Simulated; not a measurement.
# LaBi: geometry relaxation (part 1 of 2)

- system: LaBi (slab, 8 atoms in the cell)
- method: DFT LDA, scalar-relativistic, plane waves, PAW, no spin polarisation

The structure derives from an entry of the Crystallography Open Database.

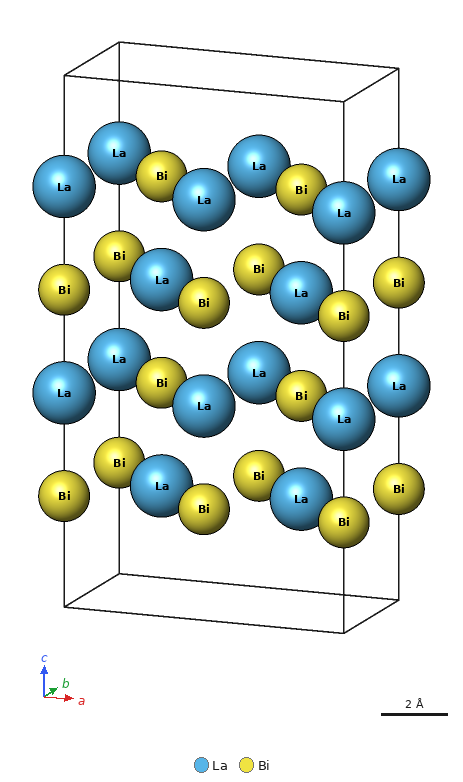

*The input geometry (spheres-only view of the 2 × 1 repeat of the cell, with the vacuum cut short, seen slightly off an axis).*

**Input file**
```yaml
crystal:
  lattice:
    - [4.5987728476, 0.0, 0.0]
    - [0.0, 4.5987728476, 0.0]
    - [0.0, 0.0, 24.7554703971]
  atoms:
    - { symbol: La, position: [0.5, 0.5, 0.3029633402] }
    - { symbol: Bi, position: [0.0, 0.0, 0.3029633402] }
    - { symbol: La, position: [0.0, 0.0, 0.4343211134] }
    - { symbol: Bi, position: [0.5, 0.5, 0.4343211134] }
    - { symbol: La, position: [0.5, 0.5, 0.5656788866] }
    - { symbol: Bi, position: [0.0, 0.0, 0.5656788866] }
    - { symbol: La, position: [0.0, 0.0, 0.6970366598] }
    - { symbol: Bi, position: [0.5, 0.5, 0.6970366598] }
basis:
  ecutwfc: 420
kpoints:
  mp_grid: { grid: [8, 8, 1] }
hamiltonian:
  xc: lda
scf:
  occupations: { method: gaussian, width: 0.1 }
output:
  forces: true
  eigenvalues: true
  write_density: true
  write_potential: true
  elf: true
  volumetric_format: npy
relax:
  adjacent_minimum: "off"
  f_tol: 0.02
  max_steps: 60
efield:
  axis: 3
  dipole_correction: true
```

Hardware: 1 thread of AMD EPYC (Zen 3), 24 GiB of memory available, shared host.

Launch command:
```bash
dft run input.yaml --threads 1 --pin off --max-ram 2560MiB --backend cpu --events-out ev --progress --plain --runs-dir out
```

**Output**
```
Engine: dft, x86_64-unknown-linux-gnu
Pseudopotentials: kind: paw
Pseudopotential: La, paw, valence charge 11, recommended cutoff 420 eV (normal), La.paw
Pseudopotential: Bi, paw, valence charge 15, recommended cutoff 420 eV (normal), Bi.paw
Functional definition: SPW92
  exchange = slater_x
  correlation = pw_c
Crystal: 8 atoms, lattice volume = 523.546 Å³
Basis set: ecut = 420 eV, 10243 PW (Γ)
Bands: 63, of which v1, the nominal top of the filled ones, is band 52 counted from 1 (51 counted from 0)
Symmetry: 8 space group operations
k-points: 15 of 64
Non-local potential: La, projectors of the file, l = 0: 3, l = 1: 2, l = 2: 2, l = 3: 3
Non-local potential: Bi, projectors of the file, l = 0: 2, l = 1: 2, l = 2: 2, l = 3: 2
PAW form: soft (Blöchl's): semilocal exchange-correlation on the pseudo side does not see the compensation charge
PAW frozen core: La, regenerated for the run's functional, and the local potential with it (the file was generated under x = pbe(κ = 0.804, μ = 0.2195149727645171), c = pbe(β = 0.06672455060314922))
PAW frozen core: Bi, regenerated for the run's functional, and the local potential with it (the file was generated under x = pbe(κ = 0.804, μ = 0.2195149727645171), c = pbe(β = 0.06672455060314922))
PAW one-centre angular grid: La, 590 points (default); XC on 64 Gauss nodes
PAW one-centre angular grid: Bi, 590 points (default); XC on 64 Gauss nodes
Initial density: superposition of atomic densities (neutral atoms: chi_scale 0, normalization atom), corrected by the library's trained network
Initial wavefunctions: pseudopotential atomic-orbital guess
Functional: x = slater, c = lda
SCF iter   1: F=—  HF=-72655.005590 eV  |F-HF|=—  |Δ(HF+E_count)|=         —  Δρ=2.55e-3  dr2=3.15e-2  ethr=1.77e-3  p=0.000 e·Å  D=5.50e-14 V/Å  ΔV_dip=-0.00 eV  dr2_dipole=2.33e-7  V_vac-E_F(+/−)=3.64/3.64 eV  ⟨swp⟩=6.9  Hψ=4213  notcnv=0
efield: sawtooth ramp at fractional position 0.9500 (placed from the atoms, in the widest stretch of the axis that holds none; the zero of the levels goes with the place), width 0.1000; the density the first Hamiltonian is built on has a dipole p = 0.000 e·Å; the dipole correction subtracts the counter field D = 5.50e-14 V/Å, which shifts the + side's vacuum level by -0.00 eV against the − side's; the planar-averaged density in the ramp window peaks in size at 6.6e-5 e/Å³
preconditioner: auto → LDOS  [insulator: Δε(μ)=0.105 eV  Ē_g=4.964 eV  σ=0.100 eV  W_gap=0.52  n_scr=96 (ndim 8)  ℏωp=9.2 eV  f_vac=0.434  D(μ)=0.52/eV (n_scr^D=2)  ε∞_Penn≈4.4  β→1.0]
SCF iter   2: F=—  HF=-72655.021329 eV  |F-HF|=—  |Δ(HF+E_count)|=   1.57e-2  Δρ=1.40e-3  dr2=1.33e-1  ethr=3.03e-5  p=0.000 e·Å  D=1.02e-4 V/Å  ΔV_dip=-0.00 eV  dr2_dipole=1.87e-6  V_vac-E_F(+/−)=3.82/3.82 eV  ⟨swp⟩=4.3  Hψ=2232  notcnv=0  defer=73
SCF iter   3: F=—  HF=-72655.012331 eV  |F-HF|=—  |Δ(HF+E_count)|=   9.00e-3  Δρ=7.48e-4  dr2=5.51e-2  ethr=3.03e-5  p=-0.000 e·Å  D=-2.87e-6 V/Å  ΔV_dip=0.00 eV  dr2_dipole=5.18e-8  V_vac-E_F(+/−)=3.59/3.59 eV  ⟨swp⟩=4.1  Hψ=2096  notcnv=0  defer=70
SCF iter   4: F=—  HF=-72655.007473 eV  |F-HF|=—  |Δ(HF+E_count)|=   4.86e-3  Δρ=3.03e-4  dr2=7.69e-3  ethr=3.03e-5  p=-0.000 e·Å  D=-1.37e-5 V/Å  ΔV_dip=0.00 eV  dr2_dipole=6.09e-8  V_vac-E_F(+/−)=3.65/3.65 eV  ⟨swp⟩=2.1  Hψ=1125  notcnv=0  defer=66
SCF iter   5: F=—  HF=-72655.006953 eV  |F-HF|=—  |Δ(HF+E_count)|=   5.20e-4  Δρ=5.45e-5  dr2=1.84e-4  ethr=7.39e-6  p=0.000 e·Å  D=3.89e-6 V/Å  ΔV_dip=-0.00 eV  dr2_dipole=1.09e-8  V_vac-E_F(+/−)=3.69/3.69 eV  ⟨swp⟩=2.0  Hψ=1096  notcnv=0  defer=66
SCF iter   6: F=—  HF=-72655.006924 eV  |F-HF|=—  |Δ(HF+E_count)|=   2.92e-5  Δρ=2.07e-5  dr2=1.09e-5  ethr=1.77e-7  p=0.000 e·Å  D=1.71e-6 V/Å  ΔV_dip=-0.00 eV  dr2_dipole=6.67e-10  V_vac-E_F(+/−)=3.69/3.69 eV  ⟨swp⟩=2.6  Hψ=1619  notcnv=0  defer=66
SCF iter   7: F=-72655.006922 eV  HF=-72655.006923 eV  |F-HF|=9.27e-7  |Δ(HF+E_count)|=   4.87e-7  Δρ=9.79e-6  dr2=1.13e-6  ethr=9.62e-9  p=0.000 e·Å  D=1.57e-6 V/Å  ΔV_dip=-0.00 eV  dr2_dipole=3.39e-10  V_vac-E_F(+/−)=3.69/3.69 eV  ⟨swp⟩=30.0  Hψ=12077  notcnv=0
SCF 1 converged in 7 iterations: F = -72655.006922 eV  dr2 = 1.13e-6
  greatest PAW one-centre occupation: 0.986 electrons in one spin orbital (limit 2), on the Bi atom at site 7 (counted from 0), in its partial waves of l = 2
relax step   1: F+E_penalty+E_count = -72655.00692219 eV  Δ(F+E_penalty+E_count) = +0.000e0 eV  max|allowed force component| = 4.197e-1 eV/Å  Δτ_max = 0.0000 Å  (7 SCF iters, dr2 threshold 1.00e-5 eV, accepted)
Initial density: handed on by an earlier stage of this run
Initial wavefunctions: those handed on with the density
iter 1 solved again at ethr=1.11e-4 eV; its pass at ethr=3.10e-3 eV (dr2=1.16e-1 eV) is discarded
SCF iter   1: F=—  HF=-72655.014433 eV  |F-HF|=—  |Δ(HF+E_count)|=         —  Δρ=3.48e-3  dr2=1.27e-1  ethr=1.11e-4  p=0.000 e·Å  D=1.57e-6 V/Å  ΔV_dip=-0.00 eV  dr2_dipole=1.38e-10  V_vac-E_F(+/−)=3.82/3.82 eV  ⟨swp⟩=2.0  Hψ=3333  notcnv=0  defer=72
efield: sawtooth ramp at fractional position 0.9500 (handed on by an earlier solve), width 0.1000; the density the first Hamiltonian is built on has a dipole p = 0.000 e·Å; the dipole correction subtracts the counter field D = 1.57e-6 V/Å, which shifts the + side's vacuum level by -0.00 eV against the − side's; the planar-averaged density in the ramp window peaks in size at 9.6e-6 e/Å³
preconditioner: auto → LDOS  [metal: Δε(μ)=0.074 eV  Ē_g=5.035 eV  σ=0.100 eV  W_gap=0.40  n_scr=96 (ndim 8)  ℏωp=9.2 eV  f_vac=0.444  D(μ)=1.16/eV (n_scr^D=4)  β→1.0]
SCF iter   2: F=—  HF=-72655.075883 eV  |F-HF|=—  |Δ(HF+E_count)|=   6.14e-2  Δρ=3.22e-3  dr2=4.05e-1  ethr=1.11e-4  p=-0.000 e·Å  D=-4.66e-7 V/Å  ΔV_dip=0.00 eV  dr2_dipole=1.44e-9  V_vac-E_F(+/−)=4.16/4.16 eV  ⟨swp⟩=5.5  Hψ=2680  notcnv=0  defer=75  recentre
SCF iter   3: F=—  HF=-72655.012622 eV  |F-HF|=—  |Δ(HF+E_count)|=   6.33e-2  Δρ=1.19e-3  dr2=2.50e-2  ethr=1.11e-4  p=0.000 e·Å  D=1.38e-6 V/Å  ΔV_dip=-0.00 eV  dr2_dipole=1.06e-9  V_vac-E_F(+/−)=4.02/4.02 eV  ⟨swp⟩=4.9  Hψ=2592  notcnv=0  defer=77
SCF iter   4: F=—  HF=-72655.012503 eV  |F-HF|=—  |Δ(HF+E_count)|=   1.19e-4  Δρ=2.10e-4  dr2=1.10e-3  ethr=2.41e-5  p=-0.000 e·Å  D=-1.63e-6 V/Å  ΔV_dip=0.00 eV  dr2_dipole=4.81e-9  V_vac-E_F(+/−)=4.16/4.16 eV  ⟨swp⟩=2.3  Hψ=1803  notcnv=0  defer=77
SCF iter   5: F=—  HF=-72655.012531 eV  |F-HF|=—  |Δ(HF+E_count)|=   2.86e-5  Δρ=6.05e-5  dr2=1.43e-4  ethr=1.06e-6  p=0.000 e·Å  D=1.83e-6 V/Å  ΔV_dip=-0.00 eV  dr2_dipole=1.38e-9  V_vac-E_F(+/−)=4.15/4.15 eV  ⟨swp⟩=2.5  Hψ=1524  notcnv=0  defer=79
SCF iter   6: F=-72655.012526 eV  HF=-72655.012528 eV  |F-HF|=2.43e-6  |Δ(HF+E_count)|=   3.27e-6  Δρ=2.46e-5  dr2=6.77e-6  ethr=1.06e-8  p=-0.000 e·Å  D=-1.01e-6 V/Å  ΔV_dip=0.00 eV  dr2_dipole=1.66e-10  V_vac-E_F(+/−)=4.16/4.16 eV  ⟨swp⟩=38.6  Hψ=12988  notcnv=0
SCF 2 converged in 6 iterations: F = -72655.012526 eV  dr2 = 6.77e-6
relax step   2: F+E_penalty+E_count = -72655.01252561 eV  Δ(F+E_penalty+E_count) = -5.603e-3 eV  max|allowed force component| = 4.573e-1 eV/Å  Δτ_max = 0.1942 Å  (6 SCF iters, dr2 threshold 1.10e-5 eV, accepted)
SCF iter   1: F=—  HF=-72655.060825 eV  |F-HF|=—  |Δ(HF+E_count)|=         —  Δρ=1.83e-3  dr2=3.36e-2  ethr=2.90e-4  p=-0.000 e·Å  D=-1.01e-6 V/Å  ΔV_dip=0.00 eV  dr2_dipole=4.19e-10  V_vac-E_F(+/−)=4.10/4.10 eV  ⟨swp⟩=5.9  Hψ=2215  notcnv=0  defer=75
efield: sawtooth ramp at fractional position 0.9500 (handed on by an earlier solve), width 0.1000; the density the first Hamiltonian is built on has a dipole p = -0.000 e·Å; the dipole correction subtracts the counter field D = -1.01e-6 V/Å, which shifts the + side's vacuum level by +0.00 eV against the − side's; the planar-averaged density in the ramp window peaks in size at 6.6e-6 e/Å³
preconditioner: auto → LDOS  [metal: Δε(μ)=0.043 eV  Ē_g=5.036 eV  σ=0.100 eV  W_gap=0.24  n_scr=96 (ndim 8)  ℏωp=9.2 eV  f_vac=0.435  D(μ)=1.12/eV (n_scr^D=4)  β→1.0]
SCF iter   2: F=—  HF=-72655.076554 eV  |F-HF|=—  |Δ(HF+E_count)|=   1.57e-2  Δρ=1.86e-3  dr2=1.35e-1  ethr=3.23e-5  p=-0.000 e·Å  D=-2.39e-6 V/Å  ΔV_dip=0.00 eV  dr2_dipole=4.08e-9  V_vac-E_F(+/−)=3.95/3.95 eV  ⟨swp⟩=3.9  Hψ=2191  notcnv=0  defer=69  recentre
SCF iter   3: F=—  HF=-72655.055979 eV  |F-HF|=—  |Δ(HF+E_count)|=   2.06e-2  Δρ=6.69e-4  dr2=8.95e-3  ethr=3.23e-5  p=-0.000 e·Å  D=-6.30e-7 V/Å  ΔV_dip=0.00 eV  dr2_dipole=8.63e-10  V_vac-E_F(+/−)=4.00/4.00 eV  ⟨swp⟩=3.9  Hψ=2143  notcnv=0  defer=71
SCF iter   4: F=—  HF=-72655.055011 eV  |F-HF|=—  |Δ(HF+E_count)|=   9.68e-4  Δρ=1.23e-4  dr2=3.11e-4  ethr=8.61e-6  p=0.000 e·Å  D=1.48e-6 V/Å  ΔV_dip=-0.00 eV  dr2_dipole=1.41e-9  V_vac-E_F(+/−)=3.94/3.94 eV  ⟨swp⟩=2.1  Hψ=1297  notcnv=0  defer=71
SCF iter   5: F=—  HF=-72655.054971 eV  |F-HF|=—  |Δ(HF+E_count)|=   4.02e-5  Δρ=3.47e-5  dr2=4.31e-5  ethr=2.99e-7  p=-0.000 e·Å  D=-1.63e-7 V/Å  ΔV_dip=0.00 eV  dr2_dipole=9.39e-12  V_vac-E_F(+/−)=3.95/3.95 eV  ⟨swp⟩=2.5  Hψ=1699  notcnv=0  defer=71
SCF iter   6: F=-72655.054971 eV  HF=-72655.054971 eV  |F-HF|=4.73e-7  |Δ(HF+E_count)|=   5.29e-7  Δρ=1.45e-5  dr2=1.96e-6  ethr=1.26e-8  p=-0.000 e·Å  D=-3.99e-7 V/Å  ΔV_dip=0.00 eV  dr2_dipole=3.84e-11  V_vac-E_F(+/−)=3.95/3.95 eV  ⟨swp⟩=33.5  Hψ=12455  notcnv=0
SCF 3 converged in 6 iterations: F = -72655.054971 eV  dr2 = 1.96e-6
relax step   3: F+E_penalty+E_count = -72655.05497073 eV  Δ(F+E_penalty+E_count) = -4.245e-2 eV  max|allowed force component| = 8.839e-3 eV/Å  Δτ_max = 0.0962 Å  (6 SCF iters, dr2 threshold 1.31e-5 eV, accepted)
iter 1 solved again at ethr=1.89e-9 eV; its pass at ethr=3.10e-3 eV (dr2=1.96e-6 eV) is discarded
SCF iter   1: F=—  HF=-72655.054971 eV  |F-HF|=—  |Δ(HF+E_count)|=         —  Δρ=1.45e-5  dr2=1.96e-6  ethr=1.89e-9  p=-0.000 e·Å  D=-3.99e-7 V/Å  ΔV_dip=0.00 eV  dr2_dipole=3.85e-11  V_vac-E_F(+/−)=3.95/3.95 eV  ⟨swp⟩=1.0  Hψ=2310  notcnv=0
efield: sawtooth ramp at fractional position 0.9500 (handed on by an earlier solve), width 0.1000; the density the first Hamiltonian is built on has a dipole p = -0.000 e·Å; the dipole correction subtracts the counter field D = -3.99e-7 V/Å, which shifts the + side's vacuum level by +0.00 eV against the − side's; the planar-averaged density in the ramp window peaks in size at 8.4e-6 e/Å³
preconditioner: auto → LDOS  [metal: Δε(μ)=0.043 eV  Ē_g=5.023 eV  σ=0.100 eV  W_gap=0.24  n_scr=96 (ndim 8)  ℏωp=9.2 eV  f_vac=0.437  D(μ)=1.11/eV (n_scr^D=4)  β→1.0]
SCF iter   2: F=—  HF=-72655.054973 eV  |F-HF|=—  |Δ(HF+E_count)|=   1.44e-6  Δρ=1.44e-5  dr2=4.04e-6  ethr=1.89e-9  p=0.000 e·Å  D=3.67e-7 V/Å  ΔV_dip=-0.00 eV  dr2_dipole=6.47e-11  V_vac-E_F(+/−)=3.95/3.95 eV  ⟨swp⟩=3.1  Hψ=1786  notcnv=0
SCF iter   3: F=—  HF=-72655.054972 eV  |F-HF|=—  |Δ(HF+E_count)|=   1.01e-6  Δρ=3.18e-6  dr2=2.24e-7  ethr=1.89e-9  p=-0.000 e·Å  D=-1.19e-7 V/Å  ΔV_dip=0.00 eV  dr2_dipole=1.36e-13  V_vac-E_F(+/−)=3.95/3.95 eV  ⟨swp⟩=2.9  Hψ=1683  notcnv=0
SCF iter   4: F=-72655.054972 eV  HF=-72655.054972 eV  |F-HF|=7.29e-8  |Δ(HF+E_count)|=   5.66e-9  Δρ=1.45e-6  dr2=7.98e-8  ethr=9.62e-11  p=-0.000 e·Å  D=-8.63e-8 V/Å  ΔV_dip=0.00 eV  dr2_dipole=8.98e-13  V_vac-E_F(+/−)=3.95/3.95 eV  ⟨swp⟩=16.4  Hψ=8008  notcnv=0
SCF 4 converged in 4 iterations: F = -72655.054972 eV  dr2 = 7.98e-8
relax step   4: F+E_penalty+E_count = -72655.05497157 eV  Δ(F+E_penalty+E_count) = -8.395e-7 eV  max|allowed force component| = 8.324e-3 eV/Å  Δτ_max = 0.0000 Å  (4 SCF iters, accepted)
```

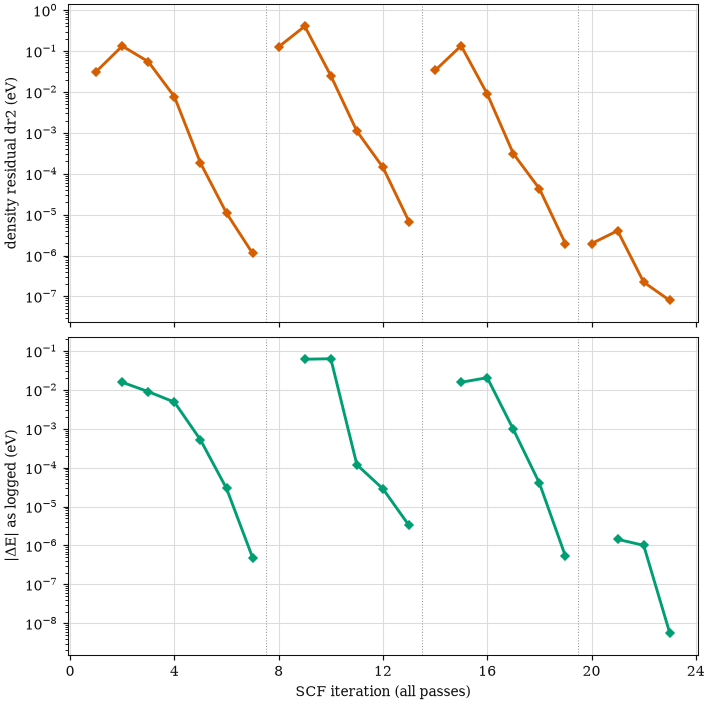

*Convergence of the self-consistent field: density residual dr2 and size of the energy change against the SCF iteration. The dotted lines part the SCF passes of the relaxation: geometry steps, rejected trials and re-solves on a re-selected basis.*

The passes take 7, 6, 6 and 4 iterations.

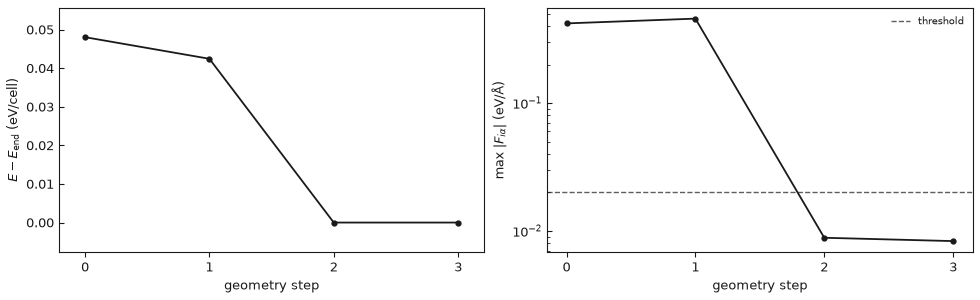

*Progress of the relaxation, step by step (the first geometry is step 0 here and step 1 in the log).*

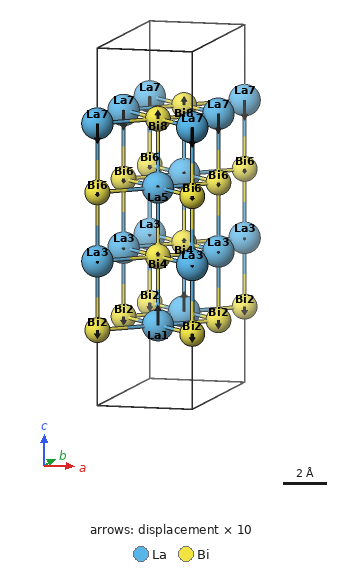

*The starting structure with the displacements as black arrows, magnified 10 times (ball-and-stick view of the 1 × 2 repeat of the cell, with the vacuum cut short, seen slightly off an axis).*

Over 3 geometry steps the energy falls by 48.0 meV per cell of the calculation. Largest force component: 0.42 eV/Å at the start, 0.0083 eV/Å at the end. The largest moves, 0.098 Å, are those of La1 and La7. Largest moves by element: La 0.098 Å, Bi 0.043 Å. The cell doesn't change. Among the contacts that change: Bi6–La7 3.252 → 3.177 Å, Bi2–La3 3.252 → 3.282 Å, Bi4–La5 3.252 → 3.241 Å. Among the angles that change: Bi2–La1–Bi2 180.0° → 175.0°, La1–Bi2–La1 180.0° → 175.0°, Bi2–La1–Bi4 90.0° → 92.5°. (Atoms are counted from 1 in the order of the input.)

Run time: the LDA relaxation behind this (8 atoms in its input) took 3.6 min (wall time) on one thread of AMD EPYC 7B13 (Zen 3). The machine was shared with other jobs. The program was a development build.
